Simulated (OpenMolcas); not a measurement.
**Cs: multiconfigurational calculation**

Cs. Computed at this level: state-averaged XMS-CASPT2, IPEA shift 0, sigma2 shift 0.05 hartree, closed shells 5s 5p correlated, active space 1 electron in the shells 6s 6p 7s 7p, basis ANO-R2, X2C scalar Hamiltonian, spin-orbit coupling by RASSI with atomic mean-field integrals (OpenMolcas).

**The input**
```
&GATEWAY
Coord
1

Cs 0.0 0.0 0.0
Basis=ANO-R2
Group=XYZ
NoMove
AngMom=0.0 0.0 0.0
AMFI
&SEWARD
&RASSCF
FileOrb=start.orb
Symmetry=1
Spin=2
nActEl=1 0 0
Inactive=15 12
Ras2=1 3
CIRoot=1 1 1
SDav=1
CIMx=300
Iter=120 100
PrWF=0.3
OrbListing=Nothing
MaxOrb=0
Atom
>>> COPY $Project.JobIph JOBPRE
&RASSCF
FileOrb=start.orb
Symmetry=1
Spin=2
nActEl=1 0 0
Inactive=15 12
Ras2=2 6
CIRoot=1 1 1
SDav=2
CIMx=300
Iter=120 100
PrWF=0.3
OrbListing=Nothing
MaxOrb=0
Atom
>>> COPY $Project.JobIph JOB001
&RASSCF
FileOrb=start.orb
Symmetry=2
Spin=2
nActEl=1 0 0
Inactive=15 12
Ras2=2 6
CIRoot=3 3 1
SDav=6
CIMx=300
Iter=120 100
PrWF=0.3
OrbListing=Nothing
MaxOrb=0
Atom
>>> COPY $Project.JobIph JOB002
&RASSI
NrOfJobIphs=2 1 3
1
1 2 3
IphNames
JOB001
JOB002
EJob
SpinOrbit
DIPRint=1.0
SOCoupling=1000.0
Subsets=2
MEES
Property=10
'ANGMOM' 1 'ANGMOM' 2 'ANGMOM' 3 'MLTPL  1' 1 'MLTPL  1' 2 'MLTPL  1' 3
'AMFI' 1 'AMFI' 2 'AMFI' 3 'MLTPL  2' 6
SOProperty=3
'ANGMOM' 1 'ANGMOM' 2 'ANGMOM' 3
>>> COPY JOB001 $Project.JobIph
&CASPT2
Multistate=1 1
Frozen=14 9
IPEA=0.0
Sig2=0.05
MaxIter=60
WThr=0.0 0.3 0.05
PrWF=0.5
NoMix
>>> COPY JOB002 $Project.JobIph
&CASPT2
XMultistate=3 1 2 3
Frozen=14 9
IPEA=0.0
Sig2=0.05
MaxIter=60
WThr=0.0 0.3 0.05
PrWF=0.5
NoMix
```

The file start.orb holds starting orbitals from an earlier step. A driver script formed the levels outside the program, from RASSI's spin-orbit matrix and the CASPT2 energies (for multi-state variants, the effective Hamiltonian), averaged over the components of each term or state. The log and the time are those of the CASPT2 step.

Launched with:
```bash
OMP_NUM_THREADS=1 MOLCAS_MEM=2252 MOLCAS_PROJECT=a pymolcas a.inp > a.log  # once for each step of the input, in one work folder
```

**Output (extracts)**
```
--- CASPT2 ---
Orbital specifications:
      -----------------------

      Symmetry species                           1   2
                                                ag  au
      Frozen orbitals                           14   9
      Inactive orbitals                          1   3
      Active orbitals                            2   6
      Secondary orbitals                        19   7
      Deleted orbitals                           0   0
      Number of basis functions                 36  25
Type of calculation                        SS-CASPT2
      Fock operator                              state-specific
      IPEA shift                                 0.00
      Real shift                                 0.00
      Imaginary shift                            0.00
      Sigma^2 regularizer                        0.05
      The input orbitals will be transformed to quasi-canonical
Reference energy:       -7783.1286689010
      E2 (Non-variational):      -0.1733795772
      Shift correction:          -0.0000000026
      E2 (Variational):          -0.1733795797
      Total energy:           -7783.3020484807
      Residual norm:              0.0000000227
      Reference weight:           0.93927
      Contributions to the CASPT2 correlation energy
      Active & Virtual Only:         -0.0000000000
      One Inactive Excited:          -0.0112248218
      Two Inactive Excited:          -0.1621547554
::    CASPT2 Root  1     Total energy:  -7783.30204848
--- CASPT2 ---
Orbital specifications:
      -----------------------

      Symmetry species                           1   2
                                                ag  au
      Frozen orbitals                           14   9
      Inactive orbitals                          1   3
      Active orbitals                            2   6
      Secondary orbitals                        19   7
      Deleted orbitals                           0   0
      Number of basis functions                 36  25
Type of calculation                        XMS-CASPT2
      Fock operator                              state-average
      IPEA shift                                 0.00
      Real shift                                 0.00
      Imaginary shift                            0.00
      Sigma^2 regularizer                        0.05
      The input orbitals will be transformed to quasi-canonical
      The input states will be rotated to diagonalize the Fock operator
Reference energy:       -7783.0480242950
      E2 (Non-variational):      -0.1679097425
      Shift correction:          -0.0000000076
      E2 (Variational):          -0.1679097501
      Total energy:           -7783.2159340451
      Residual norm:              0.0000000891
      Reference weight:           0.94273
      Contributions to the CASPT2 correlation energy
      Active & Virtual Only:         -0.0000000000
      One Inactive Excited:          -0.0063607772
      Two Inactive Excited:          -0.1615489653
Reference energy:       -7783.0480242950
      E2 (Non-variational):      -0.1679097425
      Shift correction:          -0.0000000076
      E2 (Variational):          -0.1679097501
      Total energy:           -7783.2159340451
      Residual norm:              0.0000000891
      Reference weight:           0.94273
      Contributions to the CASPT2 correlation energy
      Active & Virtual Only:         -0.0000000000
      One Inactive Excited:          -0.0063607772
      Two Inactive Excited:          -0.1615489653
::    XMS-CASPT2 Root  1     Total energy:  -7783.21593405
::    XMS-CASPT2 Root  2     Total energy:  -7783.21593405
::    XMS-CASPT2 Root  3     Total energy:  -7783.21593405
```

**Spin-orbit levels, grouped by J and assigned**

```csv
Configuration,Level,E (cm⁻¹),LS purity (%),Landé g
6s,²S₁/₂,0,100,2.002
6p,²P°₁/₂,"18,270",100,0.666
6p,²P°₃/₂,"19,210",100,1.334
```

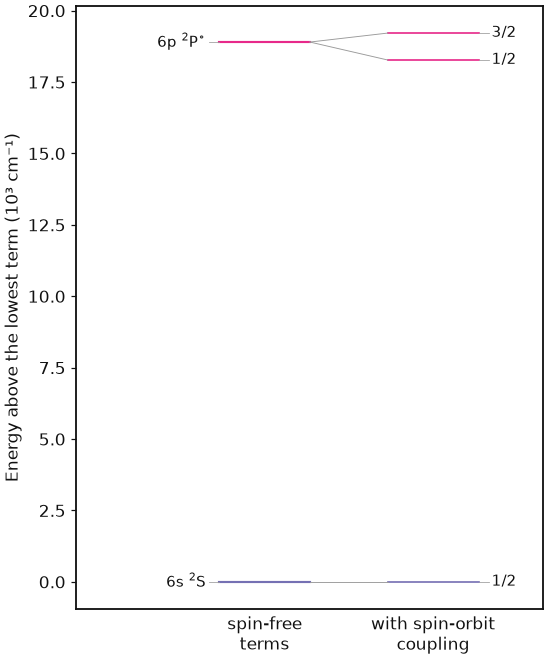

**Figure 1.** Terms of the Cs atom without and with spin-orbit coupling; numbers at the right are J. 6s ²S (at 0) gives the one level J = 1/2; 6p ²P° (at 18,900 cm⁻¹) splits over 944 cm⁻¹ into J = 1/2, 3/2 from the bottom up (normal). The ground level lies 0 below the lowest term.

**Results in brief**

```
                                 quantity                                                                 value
                                  outcome                                                             converged
                             lowest level                                                              6s ²S₁/₂
                      first excited level                             6p ²P°₁/₂, 18,271 cm⁻¹ (measured: 11,178)
      energy of the lowest spin-free term                                                   −7783.30205 hartree
    energy of the lowest spin-orbit level                                                   −7783.30205 hartree
                CASPT2 correlation energy                                                       −0.1734 hartree
largest spread among components of a term                                                              0.0 cm⁻¹
                  lowest reference weight                                                                 0.939
                                 hardware  1 thread of Arm Neoverse V1, 24 GiB of memory available, shared host
                                wall time                                                                   1 s
```

**Notes**

Against measured levels the run misses widely: 6p1 2P* J = 3/2 comes out at 19,215 cm⁻¹ where 11,732 cm⁻¹ is measured. Limits: extra active shells serve correlation only, their own levels not computed.
